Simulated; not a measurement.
# GeH₃− (triplet): from Hartree-Fock to the top rungs at distance Ge1–H4 = 2.060 Å, aug-cc-pVDZ

Aim: climb from Hartree-Fock through coupled cluster and multireference methods for GeH₃− (triplet) at one geometry and basis, and see what each rung misses.

Computed with an electronic-structure code, Gaussian basis. Level: aug-cc-pVDZ, core rule «outside noble gas», up to 14 orbitals frozen.

The runs, in order: UHF; CCSD(T) on ROHF; CCSD(T) on UHF; BCCD(T) on ROHF; CISD; CCSDT(Q) on ROHF; CCSDT(Q) on UHF; CASSCF and MRCISD+Q, 4 electrons in 4 orbitals; CASSCF and NEVPT2, 4 electrons in 4 orbitals; CASSCF and MRCISD+Q, 8 electrons in 7 orbitals; CASSCF and NEVPT2, 8 electrons in 7 orbitals.

24 further runs of the same task are left out: 8 for a known fault of the program, 1 for a mislabelled method, 13 that didn't finish, 2 set aside as unsound or not needed.

## Step 1: The system

The geometry derives from a PBE0/def2-TZVPD stationary point (not a proven minimum). One bond is set to the value named and the two fragments are kept rigid. No spin-orbit coupling is included. The filled d shell of Ge may be among the frozen orbitals whatever the setting's name suggests; the logs give the count.

4 atoms, charge -1, spin multiplicity 3.

Atoms are counted from 1 here; the program's logs count them from 0.

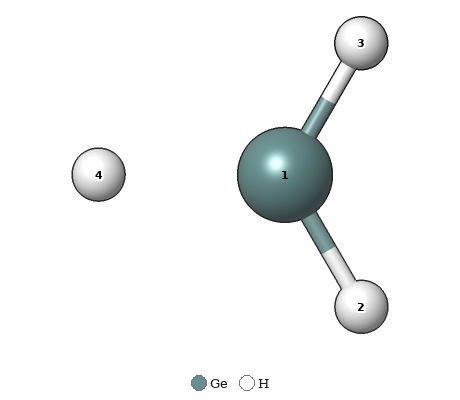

The structure; germanium teal, hydrogen white; atoms are numbered from 1 in the order of the file.

In the tables R marks a restricted open-shell determinant and U an unrestricted one; 'pair' is the active space of 4 electrons in 4 orbitals; 'valence' is the active space of 8 electrons in 7 orbitals; energies count from the table's Hartree-Fock row.

## Step 2: UHF

in.yaml reads:

```yaml
crystal:
  periodic: [false, false, false]
  atoms:
    - {symbol: Ge, position_ang: [0.002368, 0.004375, 0.000016]}
    - {symbol: H, position_ang: [1.688273, 0.050863, -0.006484]}
    - {symbol: H, position_ang: [-0.880811, 1.441154, 0.011916]}
    - {symbol: H, position_ang: [-0.978101, -1.807320, -0.006580]}
basis:
  gaussian: {orbitals: aug-cc-pVDZ}
total_charge: -1
magnetization: {spin_polarized: true, initial_magnetization: 2}
hamiltonian: {xc: hf}
output: {orbitals: {seedname: orbitals}}
```

The run is started by

```sh
$ dft run in.yaml --threads 1 --pin off --events-out ev --progress --plain --max-ram 2393MiB
```

What it wrote:

```text
Functional definition: HF
  name "HF"
  cite "Fock, Z. Phys. 61, 126 (1930) doi:10.1007/BF01340294"
  parent pbe
  exchange = exact_x
  correlation = 0
659 factors; integrals over basis functions are off by at most 8.8e-4 eV
mean field evaluation 1: about -56515.8317 eV, gradient 8.9e0 eV
mean field evaluation 2: about -56515.8320 eV, gradient 8.9e0 eV
mean field evaluation 4: about -56516.9279 eV, gradient 1.5e0 eV
mean field evaluation 8: about -56517.0000 eV, gradient 2.5e-2 eV
mean field evaluation 16: about -56510.0164 eV, gradient 2.4e0 eV
mean field -56517.00001697 eV, -2076.9614420252 hartree, gradient 8.1e-5 eV, S^2 2.036590; 1 other end points of the search recorded, 0 dependent functions left out
reference -56517.00001697 eV, -2076.9614420252 hartree; 19, 17 occupied and 44, 46 virtual orbitals, 659 factors
Total energy: -56517.00001697 eV, -2076.9614420252 hartree
```

Wall time 1.6 s (1 thread of Arm Neoverse V2, shared host).

From the report: ⟨S²⟩ of the determinant 2.037 (pure triplet: 2.00).

## Step 3: CCSD(T) on ROHF

in.yaml, as its differences from that of step 2:

```diff
@@ -10,4 +10,3 @@
 total_charge: -1
-magnetization: {spin_polarized: true, initial_magnetization: 2}
-hamiltonian: {xc: hf}
-output: {orbitals: {seedname: orbitals}}
+magnetization: {spin_polarized: false, initial_magnetization: 2}
+correlation: {method: ccsd_t, electrons: outside_noble_gas}
```

Launched as before.

What it wrote (excerpt; [...] marks lines left out):

```text
Functional definition: HF
  name "HF"
  cite "Fock, Z. Phys. 61, 126 (1930) doi:10.1007/BF01340294"
  parent pbe
[...]
659 factors; integrals over basis functions are off by at most 8.8e-4 eV
[...]
mean field -56516.82357948 eV, -2076.9549580671 hartree, gradient 2.7e-6 eV, S^2 2.000000; 1 other end points of the search recorded, 0 dependent functions left out
[...]
determinant -56516.82357948 eV, -2076.9549580671 hartree, with singles and doubles -56520.92850557 eV, -2077.1058113184 hartree
determinant -56515.06065554 eV, -2076.8901718070 hartree, with singles and doubles -56519.10239169 eV, -2077.0387028710 hartree
14 core orbitals not correlated: weight in the atoms' cores, before any rotation towards them, 1.000 or more for the frozen orbitals, at most 0.000 for the correlated occupied ones
reference -56516.82357948 eV, -2076.9549580671 hartree; 5, 3 occupied and 44, 46 virtual orbitals, 659 factors
second order -3.16080527 eV of doubles, -0.08552758 eV of singles
cycle   1  -4.06776313 eV  change   -1.2e-1 eV  update   2.7e-2
[...]
cycle  12  -4.08254249 eV  change   -5.6e-7 eV  update   5.7e-6
perturbative correction -0.13607419 eV, -0.0050006342 hartree
Total energy: -56521.04219617 eV, -2077.1099893707 hartree
```

Run time: 2.9 s. Hardware: 1 thread of Arm Neoverse V2, shared host.

From the report: correlation -4.2186 eV; T1 0.032; largest double amplitude 0.05.

## Step 4: CCSD(T) on UHF

in.yaml, as its differences from that of step 3:

```diff
@@ -10,3 +10,3 @@
 total_charge: -1
-magnetization: {spin_polarized: false, initial_magnetization: 2}
+magnetization: {spin_polarized: true, initial_magnetization: 2}
 correlation: {method: ccsd_t, electrons: outside_noble_gas}
```

Same command.

What it wrote (excerpt; [...] marks lines left out):

```text
Functional definition: HF
  name "HF"
  cite "Fock, Z. Phys. 61, 126 (1930) doi:10.1007/BF01340294"
  parent pbe
[...]
659 factors; integrals over basis functions are off by at most 8.8e-4 eV
[...]
mean field -56517.00001697 eV, -2076.9614420252 hartree, gradient 2.3e-6 eV, S^2 2.036588; 0 other end points of the search recorded, 0 dependent functions left out
14 core orbitals not correlated: weight in the atoms' cores, before any rotation towards them, 1.000 or more for the frozen orbitals, at most 0.000 for the correlated occupied ones
reference -56517.00001697 eV, -2076.9614420252 hartree; 5, 3 occupied and 44, 46 virtual orbitals, 659 factors
second order -3.03185086 eV of doubles, -0.00000000 eV of singles
cycle   1  -3.61890096 eV  change   -5.9e-1 eV  update   7.6e-2
[...]
cycle  14  -3.91454410 eV  change    2.8e-6 eV  update   2.9e-6
perturbative correction -0.13029711 eV, -0.0047883304 hartree
Total energy: -56521.04485818 eV, -2077.1100871980 hartree
```

It took 2.6 s on 1 thread of Arm Neoverse V2, shared host.

From the report: ⟨S²⟩ of the determinant 2.037 (pure triplet: 2.00); correlation -4.0448 eV; T1 0.034; largest double amplitude 0.05.

## Step 5: BCCD(T) on ROHF

in.yaml, as its differences from that of step 4:

```diff
@@ -10,3 +10,3 @@
 total_charge: -1
-magnetization: {spin_polarized: true, initial_magnetization: 2}
-correlation: {method: ccsd_t, electrons: outside_noble_gas}
+magnetization: {spin_polarized: false, initial_magnetization: 2}
+correlation: {method: bccd_t, electrons: outside_noble_gas}
```

Same command.

What it wrote (excerpt; [...] marks lines left out):

```text
Functional definition: HF
  name "HF"
  cite "Fock, Z. Phys. 61, 126 (1930) doi:10.1007/BF01340294"
  parent pbe
[...]
659 factors; integrals over basis functions are off by at most 8.8e-4 eV
[...]
mean field -56516.82357948 eV, -2076.9549580671 hartree, gradient 2.7e-6 eV, S^2 2.000000; 1 other end points of the search recorded, 0 dependent functions left out
[...]
determinant -56516.82357948 eV, -2076.9549580671 hartree, with singles and doubles -56520.92850557 eV, -2077.1058113184 hartree
determinant -56515.06065554 eV, -2076.8901718070 hartree, with singles and doubles -56519.10239169 eV, -2077.0387028710 hartree
14 core orbitals not correlated: weight in the atoms' cores, before any rotation towards them, 1.000 or more for the frozen orbitals, at most 0.000 for the correlated occupied ones
reference -56516.82357948 eV, -2076.9549580671 hartree; 5, 3 occupied and 44, 46 virtual orbitals, 659 factors
second order -3.16080527 eV of doubles, -0.08552758 eV of singles
cycle   1  -4.07132786 eV  change   -1.2e-1 eV  update   2.7e-2
[...]
cycle  12  -4.07675172 eV  change    7.5e-7 eV  update   8.6e-6
perturbative correction -0.14144064 eV, -0.0051978478 hartree
Total energy: -56521.04177185 eV, -2077.1099737774 hartree
```

It took 3.4 s on 1 thread of Arm Neoverse V2, shared host.

From the report: correlation -4.2182 eV; largest double amplitude 0.04.

## Step 6: CISD

in.yaml, as its differences from that of step 5:

```diff
@@ -11,2 +11,2 @@
 magnetization: {spin_polarized: false, initial_magnetization: 2}
-correlation: {method: bccd_t, electrons: outside_noble_gas}
+correlation: {active_space: {ras: {orbitals: [3, 2, 44], electrons: 8, max_holes: 2, max_particles: 2}, fixed_orbitals: true}}
```

Same command.

What it wrote:

```text
Functional definition: HF
  name "HF"
  cite "Fock, Z. Phys. 61, 126 (1930) doi:10.1007/BF01340294"
  parent pbe
  exchange = exact_x
  correlation = 0
659 factors; integrals over basis functions are off by at most 8.8e-4 eV
mean field evaluation 1: about -56515.1249 eV, gradient 1.4e1 eV
mean field evaluation 2: about -56515.1248 eV, gradient 1.4e1 eV
mean field evaluation 4: about -56516.7710 eV, gradient 1.4e0 eV
mean field evaluation 8: about -56516.8236 eV, gradient 3.3e-3 eV
mean field -56516.82357948 eV, -2076.9549580671 hartree, gradient 2.7e-6 eV, S^2 2.000000; 0 other end points of the search recorded, 0 dependent functions left out
reference -56516.82357948 eV, -2076.9549580671 hartree; 19, 17 occupied and 44, 46 virtual orbitals, 659 factors
state -56520.66789737 eV, -2077.0962341438 hartree
Total energy: -56520.66789737 eV, -2077.0962341438 hartree
```

Wall time 2.4 s (1 thread of Arm Neoverse V2, shared host).

From the report: 41,814 determinants.

## Step 7: CCSDT(Q) on ROHF

in.yaml, as its differences from that of step 6:

```diff
@@ -11,2 +11,2 @@
 magnetization: {spin_polarized: false, initial_magnetization: 2}
-correlation: {active_space: {ras: {orbitals: [3, 2, 44], electrons: 8, max_holes: 2, max_particles: 2}, fixed_orbitals: true}}
+correlation: {method: ccsdt_q, electrons: outside_noble_gas}
```

Launched as before.

What it wrote (excerpt; [...] marks lines left out):

```text
Functional definition: HF
  name "HF"
  cite "Fock, Z. Phys. 61, 126 (1930) doi:10.1007/BF01340294"
  parent pbe
[...]
1101 factors; integrals over basis functions are off by at most 2.3e-7 eV
[...]
mean field -56516.82363345 eV, -2076.9549600502 hartree, gradient 2.5e-6 eV, S^2 2.000000; 1 other end points of the search recorded, 0 dependent functions left out
determinant -56516.82363345 eV, -2076.9549600502 hartree, with singles and doubles -56520.92856317 eV, -2077.1058134352 hartree
determinant -56515.06070672 eV, -2076.8901736881 hartree, with singles and doubles -56519.10244119 eV, -2077.0387046900 hartree
14 core orbitals not correlated: weight in the atoms' cores, before any rotation towards them, 1.000 or more for the frozen orbitals, at most 0.000 for the correlated occupied ones
reference -56516.82363345 eV, -2076.9549600502 hartree; 5, 3 occupied and 44, 46 virtual orbitals, 1101 factors
second order -3.16081300 eV of doubles, -0.08552758 eV of singles
cycle   1  -3.82863427 eV  change   -5.8e-1 eV  update   8.0e-2
[...]
cycle  19  -4.25319218 eV  change   -6.1e-7 eV  update   2.9e-7
perturbative correction -0.00521814 eV, -0.0001917632 hartree
Total energy: -56521.08204377 eV, -2077.1114537430 hartree
```

It took 36 s on 1 thread of Arm Neoverse V2, shared host; peak memory 0.55 GiB.

From the report: correlation -4.2584 eV; T1 0.032; largest double amplitude 0.05.

## Step 8: CCSDT(Q) on UHF

in.yaml, as its differences from that of step 7:

```diff
@@ -10,3 +10,3 @@
 total_charge: -1
-magnetization: {spin_polarized: false, initial_magnetization: 2}
+magnetization: {spin_polarized: true, initial_magnetization: 2}
 correlation: {method: ccsdt_q, electrons: outside_noble_gas}
```

Same command.

What it wrote (excerpt; [...] marks lines left out):

```text
Functional definition: HF
  name "HF"
  cite "Fock, Z. Phys. 61, 126 (1930) doi:10.1007/BF01340294"
  parent pbe
[...]
1101 factors; integrals over basis functions are off by at most 2.3e-7 eV
[...]
mean field -56517.00007117 eV, -2076.9614440170 hartree, gradient 2.3e-6 eV, S^2 2.036588; 0 other end points of the search recorded, 0 dependent functions left out
14 core orbitals not correlated: weight in the atoms' cores, before any rotation towards them, 1.000 or more for the frozen orbitals, at most 0.000 for the correlated occupied ones
reference -56517.00007117 eV, -2076.9614440170 hartree; 5, 3 occupied and 44, 46 virtual orbitals, 1101 factors
second order -3.03185820 eV of doubles, -0.00000000 eV of singles
cycle   1  -3.61889534 eV  change   -5.9e-1 eV  update   8.2e-2
[...]
cycle  20  -4.08072798 eV  change    1.2e-8 eV  update   1.8e-7
perturbative correction -0.00556546 eV, -0.0002045268 hartree
Total energy: -56521.08636460 eV, -2077.1116125309 hartree
```

It took 33 s on 1 thread of Arm Neoverse V2, shared host; peak memory 0.47 GiB.

From the report: ⟨S²⟩ of the determinant 2.037 (pure triplet: 2.00); correlation -4.0863 eV; T1 0.035; largest double amplitude 0.05.

(Part 1 of 2 ends here.)
